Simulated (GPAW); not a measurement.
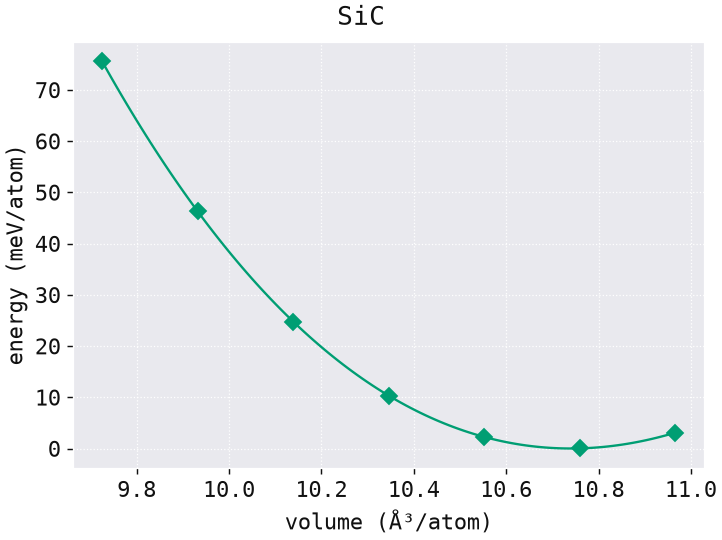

The plot gives the computed energy against volume for SiC, space group F-43m (No. 216).

Structure:
```
CELL_PARAMETERS angstrom
3.08157 0.00000 0.00000
1.54079 2.66872 0.00000
1.54079 0.88957 2.51609
ATOMIC_POSITIONS crystal
Si 0.00000 0.00000 0.00000
C 0.75000 0.75000 0.75000
```

Computed with GPAW 26.7.0: PAW DFT in plane waves, on a grid or in atomic orbitals, no spin polarisation; energies at scaled volumes of the given cell, shape and fractions fixed, counted from the fit's minimum, third-order Birch-Murnaghan fit. Level: TASK.

- k mesh: 10×10×10
- occupations: Fermi–Dirac
- smearing width: 0.05 eV
- potentials: GPAW PAW data sets (gpaw data 1.2.1)
- wave cutoff: 800 eV
- program settings: basis pw

From this curve and the settings, what does the calculation give for the pressure at the same points?

The pressure falls from 25.52 GPa at volume 9.73 Å³/atom to −4.64 GPa at 10.97 Å³/atom, and changes sign near 10.72 Å³/atom.

| volume (Å³/atom) | pressure (GPa) |
| --- | --- |
| 9.73 | 25.52 |
| 9.93 | 19.23 |
| 10.14 | 13.51 |
| 10.35 | 8.31 |
| 10.55 | 3.58 |
| 10.76 | −0.73 |
| 10.97 | −4.64 |

Limits of the calculation: the fit and the printed pressures don't fully agree, or the minimum lies near the end of the range.

Timing: the TASK equation of state behind this (2 atoms in its input) took 3.2 min (wall time) on one thread of Arm Neoverse V2. The host was shared with other jobs.
